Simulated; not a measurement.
MgPd5. A set of calculations on one system.

Space group R32. The cell comes from a database of computed structures, not from a measurement.

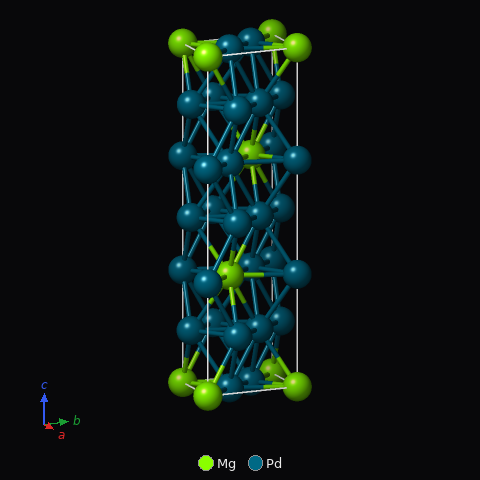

The conventional cell.

```yaml
crystal:
  lattice:
    - [4.80606, 0.00000, 0.00000]
    - [-2.40303, 4.16217, 0.00000]
    - [0.00000, 0.00000, 13.64888]
  atoms:
    - { symbol: Mg, position: [0.66667, 0.33333, 0.33333] }
    - { symbol: Mg, position: [0.33333, 0.66667, 0.66667] }
    - { symbol: Mg, position: [0.00000, 0.00000, 0.00000] }
    - { symbol: Pd, position: [0.66667, 0.66499, 0.83333] }
    - { symbol: Pd, position: [0.00000, 0.33166, 0.50000] }
    - { symbol: Pd, position: [0.33333, 0.99833, 0.16667] }
    - { symbol: Pd, position: [0.99833, 0.33333, 0.83333] }
    - { symbol: Pd, position: [0.33166, 0.00000, 0.50000] }
    - { symbol: Pd, position: [0.66499, 0.66667, 0.16667] }
    - { symbol: Pd, position: [0.66667, 0.33333, 0.66506] }
    - { symbol: Pd, position: [0.33333, 0.66667, 0.99840] }
    - { symbol: Pd, position: [0.00000, 0.00000, 0.33173] }
    - { symbol: Pd, position: [0.00000, 0.00000, 0.66827] }
    - { symbol: Pd, position: [0.66667, 0.33333, 0.00160] }
    - { symbol: Pd, position: [0.33333, 0.66667, 0.33494] }
    - { symbol: Pd, position: [0.33501, 0.00167, 0.83333] }
    - { symbol: Pd, position: [0.66834, 0.66834, 0.50000] }
    - { symbol: Pd, position: [0.00167, 0.33501, 0.16667] }
```

All numbers below come from DFT r2SCAN, scalar-relativistic, plane waves, PAW.

Core electrons are frozen (PAW), so the maps are meaningful between the atoms, not at the nuclei.

### 1. Bonding charge

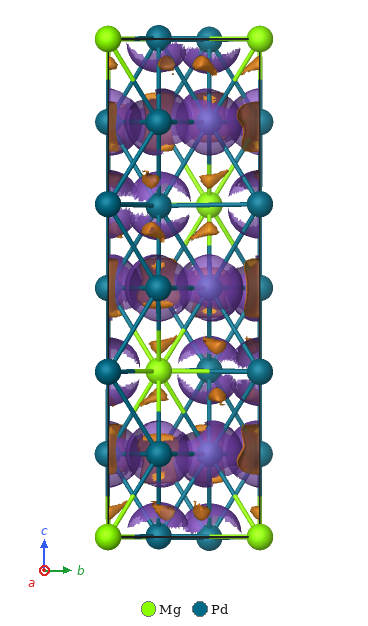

*Deformation density (self-consistent density less superposed neutral spherical atoms): orange surfaces at +0.05 and purple ones at −0.05 e/Å³, in the conventional cell seen along the a axis (the regions close to the nuclei are left out). Cores are masked to 0.9 Å (Mg) and 0.9 Å (Pd).*

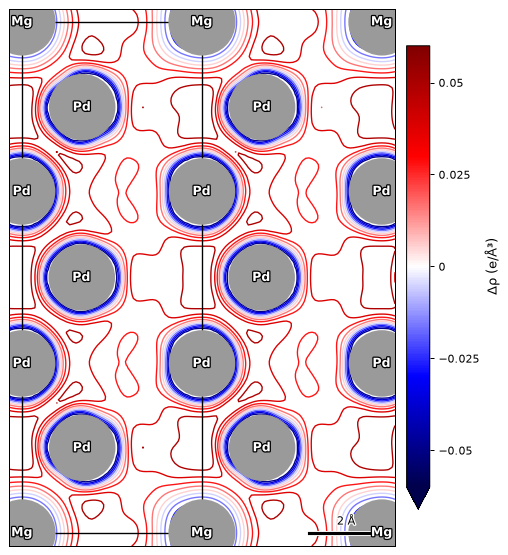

Second picture: a map on the (010) plane of the conventional cell, with grey discs over the atomic cores.

> What does the deformation density say about the bonding?

Pd–Pd (2.76 Å): Δρ is +0.05 e/Å³ at the midpoint.
- Mg–Pd (2.77 Å): Δρ is +0.03 e/Å³ at the midpoint.
- Over the whole cell, outside the masked cores, the largest gain, 0.06 e/Å³, lies 1.6 Å from a palladium nucleus and 2.1 Å from a magnesium one, and the largest loss lies at the edge of the masked core of Pd.
- In all about 0.31 e an atom is rearranged against the free atoms.

### 2. Moving an atom

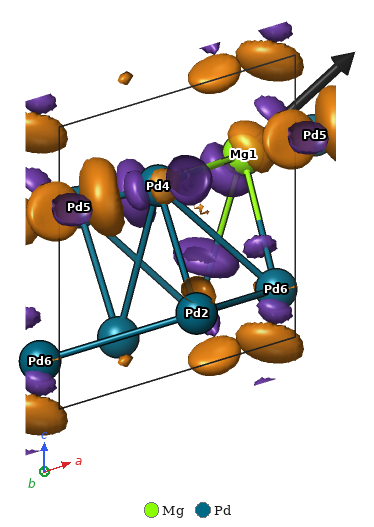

Mg1 was moved by 0.15 Å along [2 −2 1] in the axes of the cell drawn (arrow, not to scale). Change of the density less the rigid motion of the neutral atom's own density: orange surfaces at +0.005 and purple ones at −0.005 e/Å³, in the cell of the calculation (origin moved) seen along the b axis.

> How do the electrons respond beyond following the atom?

About 0.07 e is rearranged in the cell. Outside the cores the largest gain, 0.014 e/Å³, lies 1.0 Å from a palladium nucleus and 1.7 Å from a magnesium one, and the largest loss, 0.010 e/Å³, lies 1.0 Å from a palladium nucleus.

> What restoring force does the calculation give for this move?

The force on it changes by 0.76 eV/Å along the move, against it: a stiffness of about 5.1 eV/Å² for this sublattice shift.

### 3. Change of volume

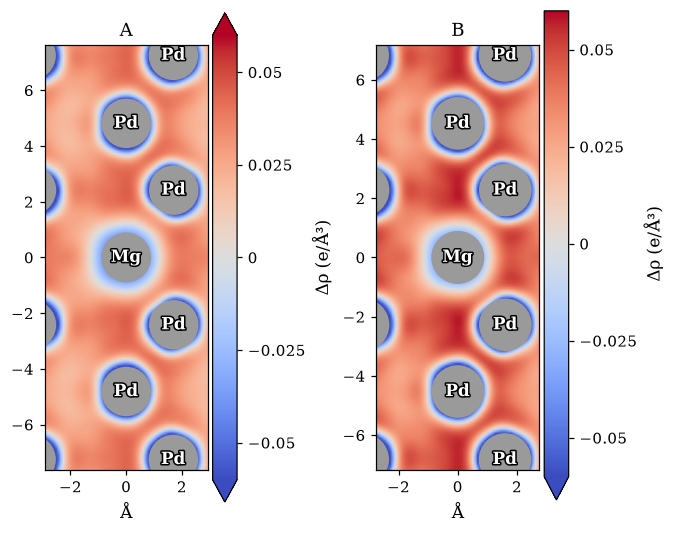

MgPd5: deformation density on the (010) plane of the conventional cell at two volumes, with the same fractional coordinates and one colour scale. Grey discs cover the cores.

> How do the two volumes compare, and how does the bonding charge respond?

A is the larger cell: A has 120 % of the volume of B.
- From B to A, Pd–Pd goes from 2.76 to 2.93 Å, and Δρ at its midpoint from +0.05 to +0.04 e/Å³.
- From B to A, Mg–Pd goes from 2.77 to 2.95 Å, and Δρ at its midpoint from +0.03 to +0.02 e/Å³.
- The pressure is 0 GPa in B and −18 GPa in A.
- The rearranged charge is 0.31 e an atom in B and 0.31 e in A.

### 4. Putting it together

The two pressures give a mean stiffness −ΔP/Δln V of about 94 GPa over this range, with the atoms held at their fractional positions.

Timing: 3 timed runs behind this (inputs of 6 atoms) took 2.5 to 3.7 min of wall time each, on 2 threads of Intel Xeon Platinum 8259CL (Skylake/Cascade Lake). Launch command: `dft run input.yaml --threads 2 --pin off --max-ram 4096MiB --backend cpu --events-out ev --progress --plain --runs-dir out`. The hosts were shared, and the program was a development build.
